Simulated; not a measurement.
# BeBH₃ (singlet): trial inputs and their diagnosis at distance Be2–H5 = 2.953 Å

2 inputs are run for BeBH₃ (singlet) as typed; the log has to tell whether the result can be used and what must change.

Program: an electronic-structure code, Gaussian basis. Level of theory: the settings change from run to run. These are calculated values, not measurements.

38 further runs of the same task are left out: 22 for a known fault of the program, 13 that didn't finish, 3 set aside as unsound or not needed. Runs told in other sessions of the task aren't counted.

## 1. The system

The geometry derives from a PBE0/def2-TZVP stationary point (not a proven minimum). One bond is set to the value named and the two fragments are kept rigid.

5 atoms, charge 0, spin multiplicity 1.

Atoms are counted from 1 here; the program's logs count them from 0.

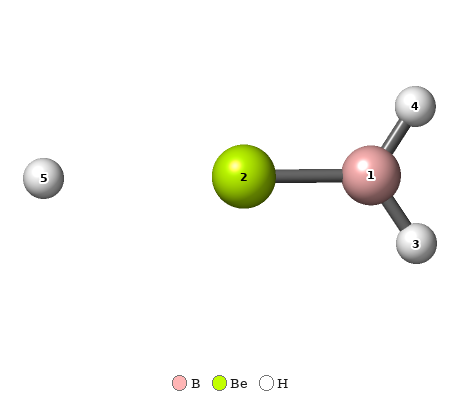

The geometry (boron pink, beryllium green, hydrogen white); atoms are numbered from 1 in the order of the file.

## 2. Input 1

File in.yaml:

```yaml
crystal:
  periodic: [false, false, false]
  atoms:
    - {symbol: B, position_ang: [0.050000, 0.300000, -0.929760]}
    - {symbol: Be, position_ang: [0.000000, 0.000000, -0.979760]}
    - {symbol: H, position_ang: [0.000000, 1.003181, 1.555257]}
    - {symbol: H, position_ang: [0.000000, -1.003180, 1.555257]}
    - {symbol: H, position_ang: [0.000000, 0.000000, -3.932760]}
basis:
  gaussian: {orbitals: def2-SVP}
magnetization: {spin_polarized: false}
correlation: {method: ccsdt, electrons: outside_noble_gas}
scf: {lower_state_search: off}
```

The run is started by

```bash
$ dft run in.yaml --threads 1 --pin off --events-out ev --progress --plain --max-ram 2393MiB
```

The program printed, cut to the lines that bear on the results:

```text
Functional definition: HF
  name "HF"
  cite "Fock, Z. Phys. 61, 126 (1930) doi:10.1007/BF01340294"
  parent pbe
[...]
694 factors; integrals over basis functions are off by at most 2.5e-7 eV
[...]
a density is far from that of the atoms, so the factors are made again for it
751 factors; integrals over basis functions are off by at most 1.9e-7 eV
[...]
mean field -820.59979428 eV, -30.1564862171 hartree, gradient 6.6e-6 eV, S^2 0.000000; 1 other end points of the search recorded, 0 dependent functions left out
2 core orbitals not correlated: weight in the atoms' cores, before any rotation towards them, 0.990 or more for the frozen orbitals, at most 0.008 for the correlated occupied ones
reference -820.59979428 eV, -30.1564862171 hartree; 4, 4 occupied and 32, 32 virtual orbitals, 751 factors
second order -5.65825372 eV of doubles, -0.00000000 eV of singles
cycle   1  -6.00923527 eV  change    -1.4e0 eV  update   2.4e-1
[...]
cycle  44  -8.98986283 eV  change   -9.6e-8 eV  update   4.5e-7
WARN: these amplitudes may be one of several solutions (largest doubles amplitude 0.46, level shift 2.75 eV)
Total energy: -829.58965711 eV, -30.4868575826 hartree
Checks for a lower state left out: stability, starts, cluster_reference, orbital_swaps, neighbouring_geometries, increment
```

Wall time 4.8 s (1 thread of AMD EPYC 9B14, shared host).

What is wrong: The run converged, which proves nothing about the input. One atom lies on top of another. The shortest distance is 0.31 Å, against 1.20 Å in the geometry of step 1. Its energy belongs to another geometry. To mend it, restore its position.

## 3. Input 2

File in.yaml:

```yaml
crystal:
  periodic: [false, false, false]
  atoms:
    - {symbol: B, position_ang: [0.000000, 0.000000, 0.893401]}
    - {symbol: Be, position_ang: [0.000000, 0.000000, -0.979760]}
    - {symbol: H, position_ang: [0.000000, 1.003181, 1.555257]}
    - {symbol: H, position_ang: [0.000000, -1.003180, 1.555257]}
    - {symbol: H, position_ang: [0.000000, 0.000000, -3.932760]}
basis:
  gaussian: {orbitals: "6-31G*"}
correlation: {active_space: {window: {electrons: 2, orbitals: 2}}}
magnetization: {spin_polarized: true, initial_magnetization: 0}
```

Same command.

The program printed:

```text
Error: invalid value for `correlation.active_space`: it starts from restricted Hartree–Fock orbitals; set hamiltonian.xc: hf without magnetization.spin_polarized
```

Run time: 0.03 s. Hardware: 1 thread of AMD EPYC 9B14, shared host.

What is wrong: The run was refused. An active space is asked on unrestricted orbitals. To mend it, drop spin_polarized: true.

## 4. Summary

```
input                  level      ended                                              cause    time
    1  CCSDT on RHF/def2-SVP  converged                    one atom lies on top of another   4.8 s
    2     CASSCF(2,2)/6-31G*    refused  an active space is asked on unrestricted orbitals  0.03 s
```

1 converged, 1 refused. The input that converges on a wrong geometry or spin is the dangerous one: no error points at it, so geometry and ⟨S²⟩ have to be checked.
